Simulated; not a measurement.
**V_F in LiF (Fm-3m), charge +1**

How does the lattice of LiF (Fm-3m) respond to V_F at charge +1, and which states lie at the filling edge? The model is a cell of 54 host atoms with 1 F taken out.

Main program and level: unnamed code; plane-wave PAW DFT, PBEsol and r2SCAN; relaxation and single points of a defect supercell at fixed charge in a uniform background.

## (1) Set-up

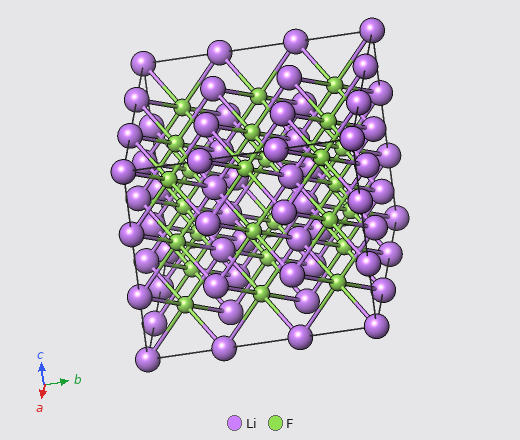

The cell as given, slightly off an axis (lithium purple, fluorine green). Bonds to atoms that aren't drawn are left out. Some periodic images of atoms are drawn too.

The cell holds 53 atoms: 27 Li and 26 F. Its edges and angles: a = 8.499 Å, b = 8.499 Å, c = 8.499 Å, α = 60.0°, β = 60.0°, γ = 60.0°. It derives from LiF (space group Fm-3m). Nearest the centre at fractional (0.500, 0.500, 0.500): Li28 at 2.00 Å, Li32 at 2.00 Å, Li44 at 2.00 Å, Li34 at 2.00 Å, Li50 at 2.00 Å, Li46 at 2.00 Å, F12 at 2.83 Å, F16 at 2.83 Å. The cell carries charge +1.

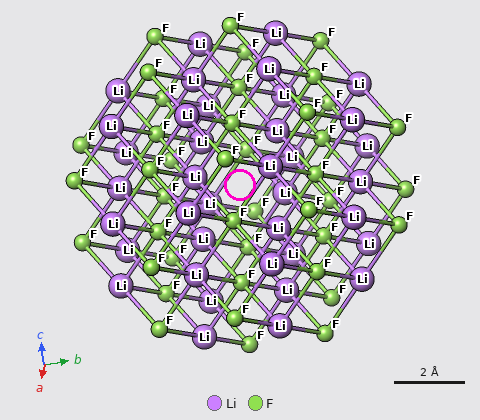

The atoms within 5 Å of the centre. A ring marks the centre wherever it is empty.

Structure file:

```xyz
53
Lattice="0.0000 6.0099 6.0099 6.0099 0.0000 6.0099 6.0099 6.0099 0.0000" Properties=species:S:1:pos:R:3 pbc="T T T"
Li    0.0000    0.0000    0.0000
F     2.0033    2.0033    2.0033
Li    2.0033    2.0033    0.0000
F     4.0066    4.0066    2.0033
Li    4.0066    4.0066    0.0000
F     6.0099    6.0099    2.0033
Li    2.0033    0.0000    2.0033
F     4.0066    2.0033    4.0066
Li    4.0066    2.0033    2.0033
F     6.0099    4.0066    4.0066
Li    6.0099    4.0066    2.0033
F     8.0132    6.0099    4.0066
Li    4.0066    0.0000    4.0066
F     6.0099    2.0033    6.0099
Li    6.0099    2.0033    4.0066
F     8.0132    4.0066    6.0099
Li    8.0132    4.0066    4.0066
F    10.0165    6.0099    6.0099
Li    0.0000    2.0033    2.0033
F     2.0033    4.0066    4.0066
Li    2.0033    4.0066    2.0033
F     4.0066    6.0099    4.0066
Li    4.0066    6.0099    2.0033
F     6.0099    8.0132    4.0066
Li    2.0033    2.0033    4.0066
F     4.0066    4.0066    6.0099
Li    4.0066    4.0066    4.0066
Li    6.0099    6.0099    4.0066
F     8.0132    8.0132    6.0099
Li    4.0066    2.0033    6.0099
F     6.0099    4.0066    8.0132
Li    6.0099    4.0066    6.0099
F     8.0132    6.0099    8.0132
Li    8.0132    6.0099    6.0099
F    10.0165    8.0132    8.0132
Li    0.0000    4.0066    4.0066
F     2.0033    6.0099    6.0099
Li    2.0033    6.0099    4.0066
F     4.0066    8.0132    6.0099
Li    4.0066    8.0132    4.0066
F     6.0099   10.0165    6.0099
Li    2.0033    4.0066    6.0099
F     4.0066    6.0099    8.0132
Li    4.0066    6.0099    6.0099
F     6.0099    8.0132    8.0132
Li    6.0099    8.0132    6.0099
F     8.0132   10.0165    8.0132
Li    4.0066    4.0066    8.0132
F     6.0099    6.0099   10.0165
Li    6.0099    6.0099    8.0132
F     8.0132    8.0132   10.0165
Li    8.0132    8.0132    8.0132
F    10.0165   10.0165   10.0165
```

Screening for the image-charge correction: ε∞ = 2.09, ε0 = 9.46, from a response run on this crystal (DFPT, PBEsol) at that run's own cell.

The cell's shortest repeat is 8.5 Å.

## (2) Relaxing the atoms, PBEsol

Each atom starts 0.05 Å or so off its site in a random direction: a symmetric start keeps its symmetry, and would miss off-centre moves and Jahn–Teller distortions. Forces are taken at one point at (¼, ¼, ¼). The cell holds 1 electron fewer than the neutral one, with a uniform background that keeps it neutral on the whole.

File qp1.relax/input.yaml:

```yaml
crystal:
  lattice:
    - [0.0, 2.00329385, 2.00329385]
    - [2.00329385, 0.0, 2.00329385]
    - [2.00329385, 2.00329385, 0.0]
  atoms:
    - { symbol: Li, position: [0.0, 0.0, 0.0] }
    - { symbol: F, position: [0.5, 0.5, 0.5] }
  supercell: [3, 3, 3]
  defects: [{ vacancy: 27 }]
total_charge: 1
basis:
  ecutwfc: 420
  xc_grid: 2
hamiltonian:
  xc: pbesol
  pseudopotentials: { kind: paw, paw: { folder: soft_1 }, xc_functional: pbe }
kpoints:
  mp_grid: { grid: [1, 1, 1], shift: [0.25, 0.25, 0.25] }
scf:
  occupations: { method: fixed }
  max_iter: 80
output:
  forces: true
  charged_corrections: { epsilon: 2.09, static_epsilon: 9.46 }
relax:
  f_tol: 0.02
  max_steps: 80
  random_displacement: { amplitude: 0.05, seed: 1404 }
checkpoint:
  write: "../qp1.relax.run"
  compress: false
  write_wavefunctions: true
  write_every: 100000
```

Command:

```console
> dft run input.yaml --threads 4 --pin off --max-ram 7536MiB --backend cpu --events-out ev --progress --plain --runs-dir out
```

Numbers of over 12 decimals in the logs are rounded to 6 here.

What it wrote:

```text
[... repeated set-up lines and file paths are left out, and long positions are rounded to six places ...]
Engine: dft, aarch64-unknown-linux-gnu
Pseudopotentials: kind: paw
Pseudopotential: Li, paw, valence charge 3, recommended cutoff 420 eV (normal), soft_1/Li.paw
Pseudopotential: F, paw, valence charge 7, recommended cutoff 420 eV (normal), soft_1/F.paw
Functional definition: PBEsol
  exchange = pbesol_x
  correlation = pbesol_c
Crystal: 53 atoms, lattice volume = 434.138 Å³
Basis set: ecut = 420 eV, 8441 PW (Γ), exchange–correlation on 120×120×120 points (8 copies of the dense FFT grid, shifted against one another)
Bands: 184, of which v1, the nominal top of the filled ones, is band 131 counted from 1 (130 counted from 0)
Symmetry: 1 space group operations
k-points: 1
Non-local potential: Li, projectors of the file, l = 0: 3, l = 1: 2, l = 2: 1
Non-local potential: F, projectors of the file, l = 0: 2, l = 1: 2, l = 2: 1
PAW form: soft (Blöchl's): semilocal exchange-correlation on the pseudo side does not see the compensation charge
PAW frozen core: F, regenerated for the run's functional, and the local potential with it (the file was generated under x = pbe(κ = 0.804, μ = 0.219515), c = pbe(β = 0.066725))
PAW one-centre angular grid: Li, 110 points (default); XC on 64 Gauss nodes
PAW one-centre angular grid: F, 110 points (default); XC on 64 Gauss nodes
Initial density: superposition of atomic densities (chi_scale 0.1, normalization cell, long waves kept (reshape's long-wave potential 0.32 eV rms))
Initial wavefunctions: pseudopotential atomic-orbital guess
Functional: x = pbesol(κ = 0.804, μ = 0.123457), c = pbesol(β = 0.046)
SCF iter   1: F=—  HF=-26375.215589 eV  |F-HF|=—  |Δ(HF+E_count)|=         —  Δρ=6.18e-2  dr2=9.17e0  ethr=3.10e-3  ⟨swp⟩=4.0  Hψ=555  notcnv=0  defer=50
preconditioner: auto → Resta (q_TF=auto, 2.508 Å⁻¹)  ε∞=2.7  [insulator: Δε(μ)=4.722 eV  Ē_g=19.431 eV  n_scr=112 (ndim 8)  ℏωp=25.7 eV  f_vac=0.000  ε∞_Penn≈2.7]
SCF iter   2: F=—  HF=-26377.062866 eV  |F-HF|=—  |Δ(HF+E_count)|=    1.85e0  Δρ=3.45e-2  dr2=3.03e0  ethr=3.10e-3  ⟨swp⟩=2.0  Hψ=197  notcnv=0  defer=48
SCF iter   3: F=—  HF=-26378.024908 eV  |F-HF|=—  |Δ(HF+E_count)|=   9.62e-1  Δρ=1.71e-2  dr2=6.69e-1  ethr=1.16e-3  ⟨swp⟩=2.0  Hψ=219  notcnv=0  defer=51
SCF iter   4: F=—  HF=-26377.883342 eV  |F-HF|=—  |Δ(HF+E_count)|=   1.42e-1  Δρ=2.15e-3  dr2=1.60e-2  ethr=2.55e-4  ⟨swp⟩=2.0  Hψ=238  notcnv=0  defer=51
SCF iter   5: F=—  HF=-26377.901987 eV  |F-HF|=—  |Δ(HF+E_count)|=   1.86e-2  Δρ=8.14e-4  dr2=1.91e-3  ethr=6.12e-6  ⟨swp⟩=3.0  Hψ=270  notcnv=0  defer=51
SCF iter   6: F=—  HF=-26377.902601 eV  |F-HF|=—  |Δ(HF+E_count)|=   6.14e-4  Δρ=3.38e-4  dr2=4.07e-4  ethr=7.28e-7  ⟨swp⟩=2.0  Hψ=284  notcnv=0  defer=51
SCF iter   7: F=—  HF=-26377.902832 eV  |F-HF|=—  |Δ(HF+E_count)|=   2.31e-4  Δρ=8.18e-5  dr2=5.05e-5  ethr=1.55e-7  ⟨swp⟩=2.0  Hψ=231  notcnv=0  defer=51
SCF iter   8: F=-26377.902917 eV  HF=-26377.902914 eV  |F-HF|=2.34e-6  |Δ(HF+E_count)|=   8.24e-5  Δρ=3.04e-5  dr2=3.94e-6  ethr=3.82e-9  ⟨swp⟩=4.0  Hψ=453  notcnv=0
SCF 1 converged in 8 iterations: F = -26377.902917 eV  dr2 = 3.94e-6
  greatest PAW one-centre occupation: 1.000 electrons in one spin orbital (limit 2), on the Li atom at site 47 (counted from 0), in its partial waves of l = 0
relax step   1: F+E_penalty+E_count = -26377.90291665 eV  Δ(F+E_penalty+E_count) = +0.000e0 eV  max|allowed force component| = 1.669e0 eV/Å  Δτ_max = 0.0000 Å  (8 SCF iters, dr2 threshold 1.00e-5 eV, accepted)
[... the SCF cycles and remarks between the steps are left out from here to the last step ...]
relax step   2: F+E_penalty+E_count = -26379.09108870 eV  Δ(F+E_penalty+E_count) = -1.188e0 eV  max|allowed force component| = 6.217e-1 eV/Å  Δτ_max = 0.1678 Å  (6 SCF iters, dr2 threshold 1.00e-4 eV, accepted)
relax step   3: F+E_penalty+E_count = -26379.37852377 eV  Δ(F+E_penalty+E_count) = -2.874e-1 eV  max|allowed force component| = 3.338e-2 eV/Å  Δτ_max = 0.0743 Å  (6 SCF iters, dr2 threshold 2.42e-5 eV, accepted)
SCF iter   1: F=—  HF=-26379.379780 eV  |F-HF|=—  |Δ(HF+E_count)|=         —  Δρ=1.19e-3  dr2=2.61e-3  ethr=1.01e-5  ⟨swp⟩=5.0  Hψ=333  notcnv=0  defer=51
SCF iter   2: F=—  HF=-26379.380554 eV  |F-HF|=—  |Δ(HF+E_count)|=   7.75e-4  Δρ=6.25e-4  dr2=8.04e-4  ethr=9.95e-7  ⟨swp⟩=1.0  Hψ=192  notcnv=0  defer=51
SCF iter   3: F=—  HF=-26379.380871 eV  |F-HF|=—  |Δ(HF+E_count)|=   3.17e-4  Δρ=1.02e-4  dr2=2.74e-5  ethr=3.07e-7  ⟨swp⟩=2.0  Hψ=263  notcnv=0  defer=44
SCF iter   4: F=—  HF=-26379.381053 eV  |F-HF|=—  |Δ(HF+E_count)|=   1.82e-4  Δρ=3.52e-5  dr2=2.85e-6  ethr=1.05e-8  ⟨swp⟩=3.0  Hψ=242  notcnv=0  defer=44
SCF iter   5: F=—  HF=-26379.381055 eV  |F-HF|=—  |Δ(HF+E_count)|=   1.26e-6  Δρ=8.03e-6  dr2=1.89e-7  ethr=1.09e-9  ⟨swp⟩=2.0  Hψ=218  notcnv=0  defer=44
SCF iter   6: F=-26379.381055 eV  HF=-26379.381055 eV  |F-HF|=1.62e-8  |Δ(HF+E_count)|=   1.58e-7  Δρ=3.23e-6  dr2=2.64e-8  ethr=3.82e-11  ⟨swp⟩=3.0  Hψ=450  notcnv=0
SCF 4 converged in 6 iterations: F = -26379.381055 eV  dr2 = 2.64e-8
relax step   4: F+E_penalty+E_count = -26379.38105474 eV  Δ(F+E_penalty+E_count) = -2.531e-3 eV  max|allowed force component| = 2.591e-3 eV/Å  Δτ_max = 0.0124 Å  (6 SCF iters, accepted)
NSCF: frozen V_eff on 1 k-points
the search or the solves at the SCF's close may have found levels that the self-consistency loop had missed (the run counts none). By its estimate they hold under 1e-12 electrons; where the run keeps them, the occupations were computed again with them
the band table was solved once a step of the walk had ended and its energy, with any forces and stress, was formed, with the checks that follow a solve (908 applications of the Hamiltonian). They found nothing against the state; [...]
SCF converged after 6 iterations
Free energy (F): -26379.381055 eV
Harris-Foulkes:  -26379.381055 eV  (|F-HF|=1.62e-8)
Internal energy: -26379.381055 eV  (E = F + TS)
E sigma→0 (E₀):  -26379.381055 eV
Fermi energy:    0.831022 eV
--- Per-component energies (eV) ---
  E_band       = -3135.483182
  E_kinetic    = 5615.948081
  E_local      = -17574.179536  (includes V_loc(G=0)·N_el)
  E_nonlocal   = 1750.988755
  E_hartree    = 6148.475440
  E_xc         = -2233.980593
  E_vxc        = -2885.881836  (∫ρ·V_xc dr)
  E_paw        = -5765.345000  (= ΣΔE_a)
  E_vpaw       = -2339.328072  (= ΣTr[D̂ρ^β])
  E_aug_tail   = 0.025859  (compensation charges beyond the density's cutoff)
  E_ewald      = -14322.417570
  E_core_change = 1.103509  (= ΣΔE_core)
  E_smearing   = -0.000000  (= −TS)
  E_closure    = 0.000000  (closes the sum)
  E_deformation_potential = 15.574763  (in the stress; not in F)
  Σ components = -26379.381055   (vs F -26379.381055, Δ=0.00e0)
--- Forces (eV/Å), atoms counted from 1 ---
  atom   1  Li     0.00036245    -0.00018145    -0.00048676
  atom   2  F      0.00012937     0.00013925     0.00064541
  [... 7 atoms left out ...]
  atom  10  F     -0.00014719     0.00123495     0.00181440
  [... 1 atom left out ...]
  atom  12  F      0.00003428    -0.00011010     0.00000830
  [... 11 atoms left out ...]
  atom  24  F      0.00006145     0.00118803    -0.00123187
  [... 3 atoms left out ...]
  atom  28  Li    -0.00047555    -0.00150630    -0.00008005
  [... 2 atoms left out ...]
  atom  31  F     -0.00004857    -0.00093739     0.00061482
  atom  32  Li    -0.00204662    -0.00017362    -0.00070464
  [... 1 atom left out ...]
  atom  34  Li    -0.00021357     0.00210845     0.00124453
  [... 9 atoms left out ...]
  atom  44  Li    -0.00055580    -0.00223622    -0.00061158
  [... 1 atom left out ...]
  atom  46  Li     0.00259127     0.00060424     0.00181546
  [... 3 atoms left out ...]
  atom  50  Li     0.00160186     0.00138605    -0.00052056
  [... 3 atoms left out ...]
  max |Σ_I F_I| component: 5.74e-6 eV/Å
--- Charged-cell corrections in eV (Makov–Payne, q = +1.000 e, ε = 9.460) ---
  F (periodic)     = -26379.381055  (uncorrected; the corrections below are reported, never added to it)
  E_corr1          = +0.290309  (monopole, q²α_M/2εL)
  F Makov-Payne    = -26379.090745  (F + E_corr1; no measured alignment; for a localised charge, not one spread in a band: unchecked)
  no potential alignment in this run, which stands beside a crystal: run the host's input off dft write-host-input, and read the two finished runs by dft place-levels (neither reads a slab, a wire or a sheet, whose cell leaves a vacuum)
--- Band table (eV) ---
  k-point 0: bands = ["-39.4175", "-39.4076", "-39.4062", "-39.4060", [... 176 left out ...] "18.3214", "18.4623", "18.4623", "18.8238"]
--- Relaxed structure (4 steps of the walk, 4 accepted, 0 SCFs on fresh bases) ---
  F+E_penalty+E_count = -26379.38105474 eV   max|allowed force component| = 2.591e-3 eV/Å
  atoms:
    - { symbol: Li, position: [0.000297, -0.000591, 0.000922] }
    - { symbol: F, position: [0.166599, 0.165726, 0.167288] }
    [... 7 atoms left out ...]
    - { symbol: F, position: [0.173841, 0.499388, 0.500974] }
    [... 1 atom left out ...]
    - { symbol: F, position: [0.173744, 0.499393, 0.827449] }
    [... 11 atoms left out ...]
    - { symbol: F, position: [0.500263, 0.172941, 0.827373] }
    [... 3 atoms left out ...]
    - { symbol: Li, position: [0.317013, 0.316086, 0.684188] }
    [... 2 atoms left out ...]
    - { symbol: F, position: [0.500263, 0.825871, 0.174462] }
    - { symbol: Li, position: [0.316954, 0.682654, 0.317723] }
    [... 1 atom left out ...]
    - { symbol: Li, position: [0.316984, 0.682695, 0.684188] }
    [... 9 atoms left out ...]
    - { symbol: Li, position: [0.683500, 0.316104, 0.317731] }
    [... 1 atom left out ...]
    - { symbol: Li, position: [0.683535, 0.316122, 0.684173] }
    [... 3 atoms left out ...]
    - { symbol: Li, position: [0.683557, 0.682682, 0.317640] }
    [... 3 atoms left out ...]
```

Wall time 15 s (4 threads of Arm Neoverse V1, shared host); peak memory 0.77 GiB.

The steps of the relaxation:

```
step  energy less that of the first step (eV)  largest force component (eV/Å)
   1                                   0.0000                          1.6693
   2                                  -1.1882                          0.6217
   3                                  -1.4756                          0.0334
   4                                  -1.4781                          0.0026
```

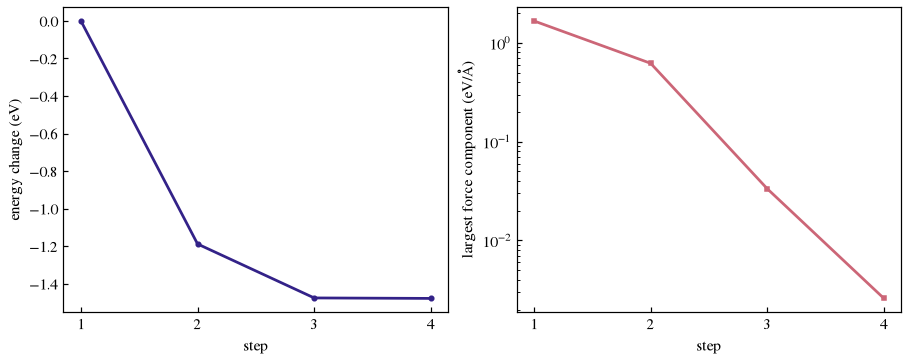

Energy and largest force along the relaxation.

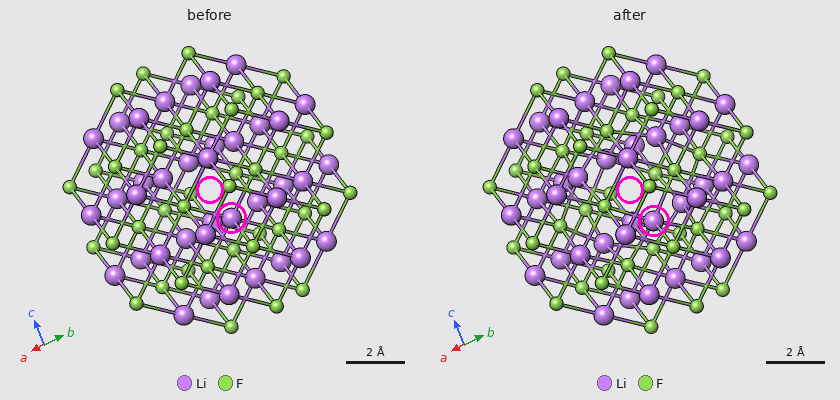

Before and after: the atoms that start within 5 Å of the centre. Li50, which moves most, is ringed if it is among them. A ring with no atom in it marks the empty centre.

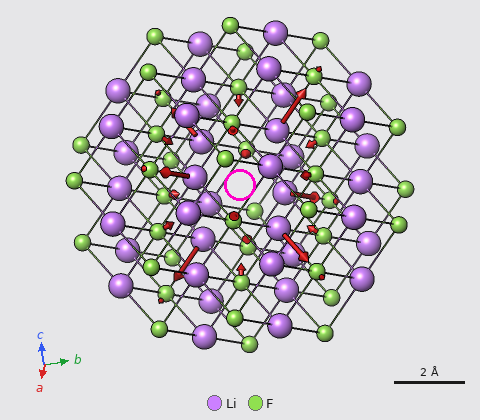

Displacements in the relaxation from the typed sites near the centre, exaggerated, the mean shift taken out; the longest in the cell stands for 0.20 Å. A ring marks the centre wherever it is empty.

The atoms that moved most (Å, from the sites as typed, ahead of the random displacement, the mean shift of all atoms taken out):

```
atom      dx      dy      dz  length
Li50   0.000   0.000   0.200   0.200
Li28   0.000   0.000  -0.200   0.200
Li34   0.200   0.000   0.000   0.200
Li32   0.000  -0.199   0.000   0.199
Li46   0.000   0.199   0.000   0.199
Li44  -0.199   0.000   0.000   0.199
 F29  -0.042  -0.042   0.000   0.059
 F33  -0.042   0.000  -0.042   0.059
```

The largest force component ends at 0.0026 eV/Å, within the tolerance of 0.02 eV/Å. The energy fell by 1.48 eV, counted from the randomly displaced start.

Neighbours of the ideal centre at the end:

```
atom  distance (Å)
Li32         2.196
Li44         2.201
Li50         2.201
Li34         2.205
Li28         2.205
Li46         2.210
 F26         2.768
 F31         2.768
 F10         2.771
 F16         2.771
 F43         2.772
 F33         2.774
 F22         2.774
 F45         2.778
 F12         2.778
 F39         2.779
```

(Continued in part 2 of 2.)

[Logs are printed without paths, hosts, clocks, repeated set-up lines and the standing remarks that a program may print on its own settings, such as how far it seeks lower states.]

[Hosts, paths, dates, database ids (printed as entryN), source tags and the programs' standing remarks are cut or masked in the printed files.]

[A defect's name tells the site on which it was built; relaxed atoms can leave that site.]

[For some hosts the program warned that the k-mesh of the response run may be too coarse for force constants and the static dielectric constant; such warnings are not shown here.]
